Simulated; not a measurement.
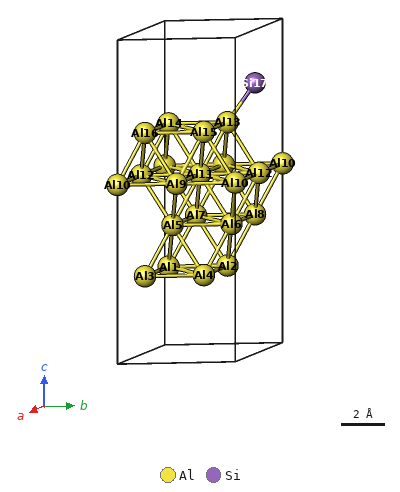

*The structure as given in the input (ball-and-stick view of the cell of the calculation, with the vacuum cut short, seen slightly off an axis; atoms are numbered from 1 in the order of the input). An atom can appear more than once, as a periodic image.*

Near neighbours in the periodic cell (some may lie outside the picture): Al has 9 Al at 2.82 to 2.84 Å; Al has 12 Al at 2.81 to 2.84 Å; Al has 9 Al at 2.82 to 2.84 Å and 1 Si at 2.37 to 2.38 Å; Si has 3 Al at 2.37 to 2.38 Å.

Run report: Al₁₆Si, geometry relaxation (part 1 of 2)

The run: geometry relaxation of Al₁₆Si (slab, 17 atoms in the cell). Method and program: DFT PBE+D3(BJ), scalar-relativistic, plane waves, PAW, no spin polarisation.

The structure derives from an entry of the Crystallography Open Database. The input holds or restrains some coordinates. Forces given for the steps count only the free coordinates. It belongs to a series of runs on one base structure; here: Si at the far end of a hop. Figures and captions count atoms from 1; the log counts them from 0 in places.

## Input
```yaml
crystal:
  lattice:
    - [5.6324246419, 0.0, 0.0]
    - [-2.816212321, 4.8778228248, 0.0]
    - [0.0, 0.0, 25.8982831937]
  atoms:
    - { symbol: Al, position: [0.3333333333, 0.1666666667, 0.3282070837] }
    - { symbol: Al, position: [0.3333333333, 0.6666666667, 0.3282070837] }
    - { symbol: Al, position: [0.8333333333, 0.1666666667, 0.3282070837] }
    - { symbol: Al, position: [0.8333333333, 0.6666666667, 0.3282070837] }
    - { symbol: Al, position: [0.6666666667, 0.3333333333, 0.4169939626] }
    - { symbol: Al, position: [0.6666666667, 0.8333333333, 0.4169939626] }
    - { symbol: Al, position: [0.1666666667, 0.3333333333, 0.4169939626] }
    - { symbol: Al, position: [0.1666666667, 0.8333333333, 0.4169939626] }
    - { symbol: Al, position: [0.0, 0.5, 0.5052662663] }
    - { symbol: Al, position: [0.0, 0.0, 0.5052662663] }
    - { symbol: Al, position: [0.5, 0.5, 0.5052662663] }
    - { symbol: Al, position: [0.5, 0.0, 0.5052662663] }
    - { symbol: Al, position: [0.3333333333, 0.6666666667, 0.5952215343] }
    - { symbol: Al, position: [0.3333333333, 0.1666666667, 0.5952215343] }
    - { symbol: Al, position: [0.8333333333, 0.6666666667, 0.5952215343] }
    - { symbol: Al, position: [0.8333333333, 0.1666666667, 0.5952215343] }
    - { symbol: Si, position: [0.1682907333, 0.8341495856, 0.662075702] }
basis:
  ecutwfc: 420
kpoints:
  mp_grid: { grid: [6, 6, 1] }
hamiltonian:
  xc: pbe
  dispersion: d3bj
scf:
  occupations: { method: gaussian, width: 0.1 }
output:
  forces: true
  eigenvalues: true
  write_density: true
  write_potential: true
  elf: true
  volumetric_format: npy
relax:
  adjacent_minimum: "off"
  f_tol: 0.02
  max_steps: 70
  constraints: [{ sites: [0, 1, 2, 3, 4, 5, 6, 7] }]
efield:
  axis: 3
  dipole_correction: true
  ramp_width: 0.04
```

Run on 4 threads of Arm Neoverse V2, 24 GiB of memory available, shared host.

Command:
```bash
dft run input.yaml --threads 4 --pin off --max-ram 10240MiB --backend cpu --events-out ev --progress --plain --runs-dir out
```

## Output
```
Warning: the atoms were moved onto the symmetric positions of the space group found under crystal.symmetry.tolerance 1.0e-5 (fractional; no operation is sought that the atoms, as they stand in a round, miss by more than twice it, and no atom is moved by as much as it), and the run uses the moved positions. Before a round's move an operation carried an atom to 4.47e-5 Å from where it should land, the largest such distance. Atom 16 (counting from 0) moved farthest, by 2.38e-5 Å; the longest move in fractions of the cell, of whichever atom, is 0.42 of the tolerance, in 1 round. To run the atoms as typed, lower crystal.symmetry.tolerance until the operations that they miss are no longer found, or set crystal.symmetry.detect: false (a key that needs symmetry detection or time reversal refuses this as the deck is read). The positions used, in the order of the run's atom list: position: [0.3333333333, 0.16666666665000002, 0.3282070837]; position: [0.3333333333, 0.66666666665, 0.3282070837]; position: [0.8333333333, 0.16666666665000004, 0.3282070837]; position: [0.8333333333, 0.6666666666500001, 0.3282070837]; position: [0.6666666667, 0.33333333335, 0.4169939626]; position: [0.6666666667, 0.83333333335, 0.4169939626]; position: [0.1666666667, 0.33333333335000004, 0.4169939626]; position: [0.1666666667, 0.83333333335, 0.4169939626]; position: [0.0, 0.5, 0.5052662663]; position: [0.0, 1.6326824756122656e-17, 0.5052662663]; position: [0.5, 0.5, 0.5052662663]; position: [0.5, 1.6326824756122656e-17, 0.5052662663]; position: [0.3333333333, 0.66666666665, 0.5952215343]; position: [0.3333333333, 0.16666666665000002, 0.5952215343]; position: [0.8333333333, 0.6666666666500001, 0.5952215343]; position: [0.8333333333, 0.16666666665000004, 0.5952215343]; position: [0.1682907333, 0.83414536665, 0.662075702]; The lattice was moved too: crystal.lattice keeps the space group found at crystal.symmetry.tolerance 1.0e-5 only nearly: the operation that it misses by the most changes a squared length by the fraction 5.59e-12. The run uses the lattice that is a stretch of the typed one, with no rotation, onto the one that keeps every operation to a double's rounding (on a very oblique basis the stretch itself rounds by more); the deck's lattice vector that moved farthest moved by 7.87e-12 Å. To run the lattice as typed, set crystal.symmetry.detect: false, as for the atoms. crystal.lattice made exact, in Å and degrees: [[5.632424641893185, 3.934401861780745e-12, 0.0], [-2.8162123209931855, 4.877822824803935, 0.0], [0.0, 0.0, 25.8982831937]]. Pasted over the deck's crystal.lattice, beside positions in fractional coordinates, it runs the same cell (given as lengths and angles, that cell in the form's own orientation, a rigid turn of the misfit's size from the one run here, for which a checkpoint.post_process_only pass over this run's state can be refused: where this run relaxes nothing, give such a pass this deck's own crystal.lattice, as typed; behind a relaxation, as crystal.lattice, the state's own cell, identity.cell in its checkpoint.json), and a matrix so pasted ends this notice, except on a very skew basis of the lattice, where the rounding of the pasted numbers themselves can read as a misfit: the cell is then moved again, and that move is told again. The lattice as run is in this notice's lattice.as_run_ang field (Run.prep()["deck_notices"] in Python, the deck_notice line of an events file, deck_notices of dft run --dry-run=json, or deck_notices in record.json in the deck's checkpoint.write directory).
Engine: dft, aarch64-unknown-linux-gnu
Pseudopotentials: kind: paw
Pseudopotential: Al, paw, valence charge 3, recommended cutoff 420 eV (normal), Al.paw
Pseudopotential: Si, paw, valence charge 4, recommended cutoff 420 eV (normal), Si.paw
Functional definition: PBE
  parameter kappa = 0.804
  parameter beta = 0.06672455060314922
  exchange = pbe_x(kappa = kappa, mu = beta*pi^2/3)
  correlation = pbe_c(beta = beta)
Crystal: 17 atoms, lattice volume = 711.529 Å³
Basis set: ecut = 420 eV, 13899 PW (Γ), exchange–correlation on 80×80×360 points (8 copies of the dense FFT grid, shifted against one another)
Bands: 43, of which v1, the nominal top of the filled ones, is band 26 counted from 1 (25 counted from 0)
Symmetry: 2 space group operations
Space group: Cm (ITA 8), of the structure as read, at distance tolerance 8.9e-5 Å
k-points: 13 of 36 (time reversal used)
Non-local potential: Al, projectors of the file, l = 0: 2, l = 1: 2, l = 2: 1
Non-local potential: Si, projectors of the file, l = 0: 2, l = 1: 2, l = 2: 2
PAW form: soft (Blöchl's): semilocal exchange-correlation on the pseudo side does not see the compensation charge
PAW one-centre angular grid: Al, 110 points (default); XC on 64 Gauss nodes
PAW one-centre angular grid: Si, 110 points (default); XC on 64 Gauss nodes
Initial density: superposition of atomic densities (neutral atoms: chi_scale 0, normalization atom), corrected by the library's trained network
Initial wavefunctions: pseudopotential atomic-orbital guess
Functional: x = pbe(κ = 0.804, μ = 0.2195149727645171), c = pbe(β = 0.06672455060314922)
SCF iter   1: F=—  HF=-9236.641248 eV  |F-HF|=—  |Δ(HF+E_count)|=         —  Δρ=1.92e-3  dr2=5.29e-1  ethr=1.77e-3  p=-0.104 e·Å  D=-2.65e-2 V/Å  ΔV_dip=0.69 eV  dr2_dipole=1.97e-1  V_vac-E_F(+/−)=4.71/4.02 eV  ⟨swp⟩=12.8  Hψ=3717  notcnv=0  defer=6
efield: sawtooth ramp at fractional position 0.9751 (placed from the atoms, in the widest stretch of the axis that holds none; the zero of the levels goes with the place), width 0.0400; the density the first Hamiltonian is built on has a dipole p = -0.104 e·Å; the dipole correction subtracts the counter field D = -2.65e-2 V/Å, which shifts the + side's vacuum level by +0.69 eV against the − side's; the planar-averaged density in the ramp window peaks in size at 9.5e-6 e/Å³
preconditioner: auto → LDOS  [metal: Δε(μ)=0.051 eV  Ē_g=6.496 eV  σ=0.100 eV  W_gap=0.28  n_scr=68 (ndim 8)  ℏωp=10.0 eV  f_vac=0.508  D(μ)=7.88/eV (n_scr^D=40)  β→1.0]
SCF iter   2: F=—  HF=-9236.620484 eV  |F-HF|=—  |Δ(HF+E_count)|=   2.08e-2  Δρ=6.95e-4  dr2=1.83e-2  ethr=1.02e-3  p=-0.108 e·Å  D=-2.75e-2 V/Å  ΔV_dip=0.71 eV  dr2_dipole=4.69e-3  V_vac-E_F(+/−)=4.71/4.00 eV  ⟨swp⟩=1.1  Hψ=664  notcnv=0  defer=47
SCF iter   3: F=—  HF=-9236.619905 eV  |F-HF|=—  |Δ(HF+E_count)|=   5.79e-4  Δρ=3.54e-4  dr2=5.45e-3  ethr=3.52e-5  p=-0.115 e·Å  D=-2.93e-2 V/Å  ΔV_dip=0.76 eV  dr2_dipole=1.53e-3  V_vac-E_F(+/−)=4.71/3.96 eV  ⟨swp⟩=2.1  Hψ=764  notcnv=0  defer=47
SCF iter   4: F=—  HF=-9236.619802 eV  |F-HF|=—  |Δ(HF+E_count)|=   1.04e-4  Δρ=8.69e-5  dr2=2.92e-4  ethr=1.05e-5  p=-0.118 e·Å  D=-2.99e-2 V/Å  ΔV_dip=0.77 eV  dr2_dipole=5.93e-5  V_vac-E_F(+/−)=4.72/3.94 eV  ⟨swp⟩=2.7  Hψ=837  notcnv=0  defer=47
SCF iter   5: F=—  HF=-9236.619751 eV  |F-HF|=—  |Δ(HF+E_count)|=   5.11e-5  Δρ=2.83e-5  dr2=1.99e-5  ethr=5.61e-7  p=-0.120 e·Å  D=-3.05e-2 V/Å  ΔV_dip=0.79 eV  dr2_dipole=6.56e-6  V_vac-E_F(+/−)=4.72/3.93 eV  ⟨swp⟩=2.8  Hψ=867  notcnv=0  defer=47
SCF iter   6: F=-9236.619753 eV  HF=-9236.619753 eV  |F-HF|=1.99e-7  |Δ(HF+E_count)|=   2.58e-6  Δρ=7.41e-6  dr2=1.65e-6  ethr=1.92e-8  p=-0.121 e·Å  D=-3.08e-2 V/Å  ΔV_dip=0.80 eV  dr2_dipole=8.82e-8  V_vac-E_F(+/−)=4.72/3.92 eV  ⟨swp⟩=31.5  Hψ=6704  notcnv=0
SCF 1 converged in 6 iterations: F = -9236.619753 eV  dr2 = 1.65e-6
  greatest PAW one-centre occupation: 0.708 electrons in one spin orbital (limit 2), on the Si atom at site 16 (counted from 0), in its partial waves of l = 0
relax step   1: F+E_penalty+E_count = -9236.61975292 eV  Δ(F+E_penalty+E_count) = +0.000e0 eV  max|allowed force component| = 1.143e0 eV/Å  Δτ_max = 0.0000 Å  (6 SCF iters, dr2 threshold 1.00e-5 eV, accepted)
Initial density: handed on by an earlier stage of this run
Initial wavefunctions: those handed on with the density
iter 1 solved again at ethr=8.43e-4 eV; its pass at ethr=3.10e-3 eV (dr2=4.39e-1 eV) is discarded
SCF iter   1: F=—  HF=-9236.787420 eV  |F-HF|=—  |Δ(HF+E_count)|=         —  Δρ=2.89e-3  dr2=3.83e-1  ethr=8.43e-4  p=-0.121 e·Å  D=-3.08e-2 V/Å  ΔV_dip=0.80 eV  dr2_dipole=4.80e-2  V_vac-E_F(+/−)=4.71/3.91 eV  ⟨swp⟩=1.0  Hψ=2161  notcnv=0  defer=128
efield: sawtooth ramp at fractional position 0.9751 (handed on by an earlier solve), width 0.0400; the density the first Hamiltonian is built on has a dipole p = -0.121 e·Å; the dipole correction subtracts the counter field D = -3.08e-2 V/Å, which shifts the + side's vacuum level by +0.80 eV against the − side's; the planar-averaged density in the ramp window peaks in size at 7.8e-8 e/Å³
preconditioner: auto → LDOS  [metal: Δε(μ)=0.029 eV  Ē_g=6.502 eV  σ=0.100 eV  W_gap=0.16  n_scr=68 (ndim 8)  ℏωp=10.0 eV  f_vac=0.514  D(μ)=6.56/eV (n_scr^D=16)  β→1.0]
SCF iter   2: F=—  HF=-9236.765849 eV  |F-HF|=—  |Δ(HF+E_count)|=   2.16e-2  Δρ=2.00e-3  dr2=1.46e-1  ethr=7.37e-4  p=-0.125 e·Å  D=-3.17e-2 V/Å  ΔV_dip=0.82 eV  dr2_dipole=2.10e-2  V_vac-E_F(+/−)=4.71/3.89 eV  ⟨swp⟩=2.0  Hψ=835  notcnv=0  defer=128
SCF iter   3: F=—  HF=-9236.745919 eV  |F-HF|=—  |Δ(HF+E_count)|=   1.99e-2  Δρ=4.65e-4  dr2=8.36e-3  ethr=2.81e-4  p=-0.123 e·Å  D=-3.12e-2 V/Å  ΔV_dip=0.81 eV  dr2_dipole=3.67e-4  V_vac-E_F(+/−)=4.69/3.88 eV  ⟨swp⟩=2.2  Hψ=790  notcnv=0  defer=128
SCF iter   4: F=—  HF=-9236.744633 eV  |F-HF|=—  |Δ(HF+E_count)|=   1.29e-3  Δρ=8.09e-5  dr2=2.04e-4  ethr=1.61e-5  p=-0.126 e·Å  D=-3.19e-2 V/Å  ΔV_dip=0.83 eV  dr2_dipole=7.10e-5  V_vac-E_F(+/−)=4.70/3.88 eV  ⟨swp⟩=2.1  Hψ=844  notcnv=0  defer=128
SCF iter   5: F=-9236.744679 eV  HF=-9236.744696 eV  |F-HF|=1.75e-5  |Δ(HF+E_count)|=   6.37e-5  Δρ=3.63e-5  dr2=2.69e-5  ethr=1.57e-7  p=-0.127 e·Å  D=-3.23e-2 V/Å  ΔV_dip=0.84 eV  dr2_dipole=3.90e-6  V_vac-E_F(+/−)=4.71/3.87 eV  ⟨swp⟩=26.9  Hψ=7135  notcnv=0
SCF 2 converged in 5 iterations: F = -9236.744679 eV  dr2 = 2.69e-5
  greatest PAW one-centre occupation: 0.707 electrons in one spin orbital (limit 2), on the Si atom at site 16 (counted from 0), in its partial waves of l = 0
relax step   2: F+E_penalty+E_count = -9236.74467887 eV  Δ(F+E_penalty+E_count) = -1.249e-1 eV  max|allowed force component| = 2.852e-1 eV/Å  Δτ_max = 0.1202 Å  (5 SCF iters, dr2 threshold 8.17e-5 eV, accepted)
SCF iter   1: F=—  HF=-9236.751659 eV  |F-HF|=—  |Δ(HF+E_count)|=         —  Δρ=4.72e-4  dr2=7.79e-3  ethr=4.14e-4  p=-0.127 e·Å  D=-3.23e-2 V/Å  ΔV_dip=0.84 eV  dr2_dipole=7.94e-4  V_vac-E_F(+/−)=4.71/3.87 eV  ⟨swp⟩=2.2  Hψ=1060  notcnv=0  defer=134
efield: sawtooth ramp at fractional position 0.9751 (handed on by an earlier solve), width 0.0400; the density the first Hamiltonian is built on has a dipole p = -0.127 e·Å; the dipole correction subtracts the counter field D = -3.23e-2 V/Å, which shifts the + side's vacuum level by +0.84 eV against the − side's; the planar-averaged density in the ramp window peaks in size at 2.3e-7 e/Å³
preconditioner: auto → LDOS  [metal: Δε(μ)=0.046 eV  Ē_g=6.485 eV  σ=0.100 eV  W_gap=0.25  n_scr=68 (ndim 8)  ℏωp=10.0 eV  f_vac=0.511  D(μ)=6.93/eV (n_scr^D=28)  β→1.0]
SCF iter   2: F=—  HF=-9236.751016 eV  |F-HF|=—  |Δ(HF+E_count)|=   6.43e-4  Δρ=2.54e-4  dr2=3.87e-3  ethr=1.50e-5  p=-0.127 e·Å  D=-3.23e-2 V/Å  ΔV_dip=0.84 eV  dr2_dipole=7.32e-4  V_vac-E_F(+/−)=4.72/3.88 eV  ⟨swp⟩=2.0  Hψ=981  notcnv=0  defer=134
SCF iter   3: F=—  HF=-9236.750840 eV  |F-HF|=—  |Δ(HF+E_count)|=   1.76e-4  Δρ=5.65e-5  dr2=7.67e-5  ethr=7.45e-6  p=-0.126 e·Å  D=-3.20e-2 V/Å  ΔV_dip=0.83 eV  dr2_dipole=2.88e-6  V_vac-E_F(+/−)=4.71/3.88 eV  ⟨swp⟩=2.3  Hψ=654  notcnv=0  defer=134
SCF iter   4: F=—  HF=-9236.750847 eV  |F-HF|=—  |Δ(HF+E_count)|=   7.03e-6  Δρ=1.43e-5  dr2=8.39e-6  ethr=1.48e-7  p=-0.126 e·Å  D=-3.19e-2 V/Å  ΔV_dip=0.83 eV  dr2_dipole=3.70e-7  V_vac-E_F(+/−)=4.71/3.89 eV  ⟨swp⟩=2.1  Hψ=779  notcnv=0  defer=134
SCF iter   5: F=-9236.750847 eV  HF=-9236.750847 eV  |F-HF|=5.82e-8  |Δ(HF+E_count)|=   1.85e-7  Δρ=4.41e-6  dr2=4.51e-7  ethr=9.78e-9  p=-0.125 e·Å  D=-3.19e-2 V/Å  ΔV_dip=0.83 eV  dr2_dipole=9.10e-9  V_vac-E_F(+/−)=4.71/3.89 eV  ⟨swp⟩=25.6  Hψ=6056  notcnv=0
SCF 3 converged in 5 iterations: F = -9236.750847 eV  dr2 = 4.51e-7
relax step   3: F+E_penalty+E_count = -9236.75084704 eV  Δ(F+E_penalty+E_count) = -6.168e-3 eV  max|allowed force component| = 7.583e-2 eV/Å  Δτ_max = 0.0402 Å  (5 SCF iters, dr2 threshold 5.09e-6 eV, accepted)
SCF iter   1: F=—  HF=-9236.751347 eV  |F-HF|=—  |Δ(HF+E_count)|=         —  Δρ=1.56e-4  dr2=1.07e-3  ethr=1.02e-5  p=-0.125 e·Å  D=-3.19e-2 V/Å  ΔV_dip=0.83 eV  dr2_dipole=3.77e-4  V_vac-E_F(+/−)=4.71/3.89 eV  ⟨swp⟩=2.0  Hψ=1133  notcnv=0  defer=82
efield: sawtooth ramp at fractional position 0.9751 (handed on by an earlier solve), width 0.0400; the density the first Hamiltonian is built on has a dipole p = -0.125 e·Å; the dipole correction subtracts the counter field D = -3.19e-2 V/Å, which shifts the + side's vacuum level by +0.83 eV against the − side's; the planar-averaged density in the ramp window peaks in size at 1.6e-7 e/Å³
preconditioner: auto → LDOS  [metal: Δε(μ)=0.046 eV  Ē_g=6.483 eV  σ=0.100 eV  W_gap=0.25  n_scr=68 (ndim 8)  ℏωp=10.0 eV  f_vac=0.511  D(μ)=6.89/eV (n_scr^D=28)  β→1.0]
SCF iter   2: F=—  HF=-9236.751277 eV  |F-HF|=—  |Δ(HF+E_count)|=   6.97e-5  Δρ=1.12e-4  dr2=3.65e-4  ethr=2.07e-6  p=-0.125 e·Å  D=-3.18e-2 V/Å  ΔV_dip=0.82 eV  dr2_dipole=3.75e-5  V_vac-E_F(+/−)=4.71/3.89 eV  ⟨swp⟩=2.5  Hψ=1039  notcnv=0  defer=82
SCF iter   3: F=—  HF=-9236.751228 eV  |F-HF|=—  |Δ(HF+E_count)|=   4.94e-5  Δρ=2.23e-5  dr2=1.60e-5  ethr=7.03e-7  p=-0.125 e·Å  D=-3.17e-2 V/Å  ΔV_dip=0.82 eV  dr2_dipole=4.09e-6  V_vac-E_F(+/−)=4.71/3.89 eV  ⟨swp⟩=2.1  Hψ=727  notcnv=0  defer=82
SCF iter   4: F=—  HF=-9236.751380 eV  |F-HF|=—  |Δ(HF+E_count)|=   1.52e-4  Δρ=5.28e-6  dr2=5.63e-7  ethr=3.08e-8  p=-0.125 e·Å  D=-3.17e-2 V/Å  ΔV_dip=0.82 eV  dr2_dipole=1.24e-7  V_vac-E_F(+/−)=4.71/3.89 eV  ⟨swp⟩=2.2  Hψ=801  notcnv=0  defer=82
SCF iter   5: F=—  HF=-9236.751380 eV  |F-HF|=—  |Δ(HF+E_count)|=   3.20e-7  Δρ=1.73e-6  dr2=1.29e-7  ethr=1.92e-10  p=-0.124 e·Å  D=-3.17e-2 V/Å  ΔV_dip=0.82 eV  dr2_dipole=2.94e-8  V_vac-E_F(+/−)=4.71/3.89 eV  ⟨swp⟩=21.5  Hψ=5292  notcnv=0
SCF iter   6: F=-9236.751380 eV  HF=-9236.751380 eV  |F-HF|=1.26e-8  |Δ(HF+E_count)|=   8.15e-8  Δρ=5.88e-7  dr2=7.76e-9  ethr=1.92e-10  p=-0.124 e·Å  D=-3.16e-2 V/Å  ΔV_dip=0.82 eV  dr2_dipole=8.99e-10  V_vac-E_F(+/−)=4.71/3.89 eV  ⟨swp⟩=12.2  Hψ=3716  notcnv=0
SCF 4 converged in 6 iterations: F = -9236.751380 eV  dr2 = 7.76e-9
relax step   4: F+E_penalty+E_count = -9236.75138043 eV  Δ(F+E_penalty+E_count) = -5.334e-4 eV  max|allowed force component| = 5.875e-3 eV/Å  Δτ_max = 0.0088 Å  (6 SCF iters, accepted)
```

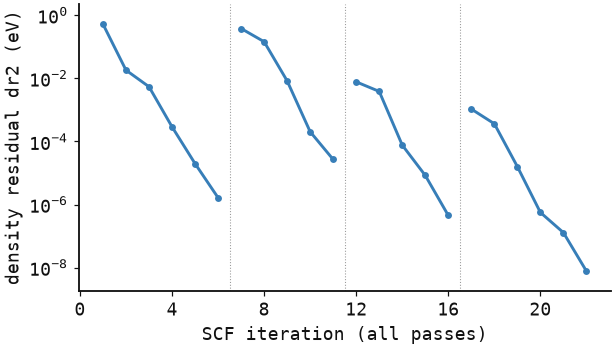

*Convergence of the self-consistent field: density residual dr2 against the SCF iteration. The dotted lines part the SCF passes of the relaxation: geometry steps, rejected trials and re-solves on a re-selected basis.*

The passes take 6, 5, 5 and 6 iterations.

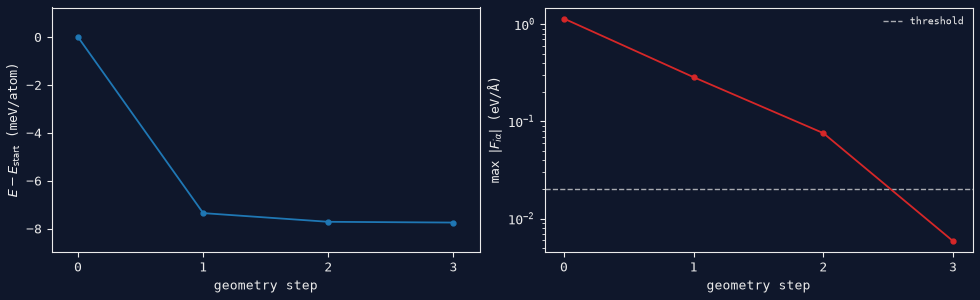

*Progress of the restrained relaxation, step by step (the first geometry is step 0 here and step 1 in the log).*

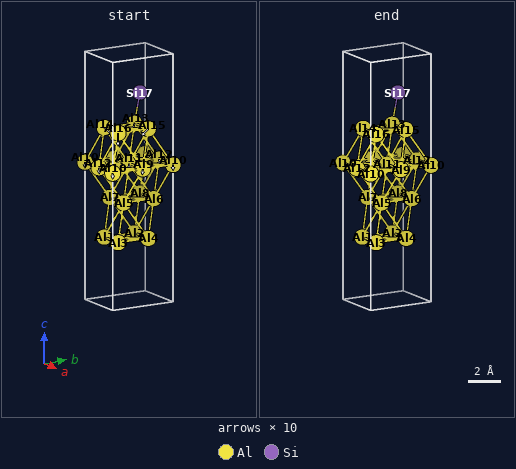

*Before (left) and after (right) the restrained relaxation, at one scale (ball-and-stick view of the cell of the calculation, with the vacuum cut short, seen slightly off an axis). The white arrows give the displacements, magnified 10 times.*

The largest move is that of Al16, 0.088 Å. Largest moves by element: Al 0.088 Å, Si 0.006 Å. The cell stays as it was. Among the contacts that change: Al13–Al14 2.816 → 2.923 Å, Al13–Si17 2.372 → 2.455 Å, Al15–Si17 2.381 → 2.456 Å, Al5–Al11 2.805 → 2.766 Å. After 3 geometry steps the energy has fallen by 7.7 meV per atom. Largest force component: 1.1 eV/Å at the start, 0.0059 eV/Å at the end. (Atoms are counted from 1 in the order of the input.)

Timing: the PBE+D3(BJ) relaxation behind this (17 atoms in its input) needed 44 s on 4 threads of Arm Neoverse V2. The machine was shared with other jobs. The program was a development build.
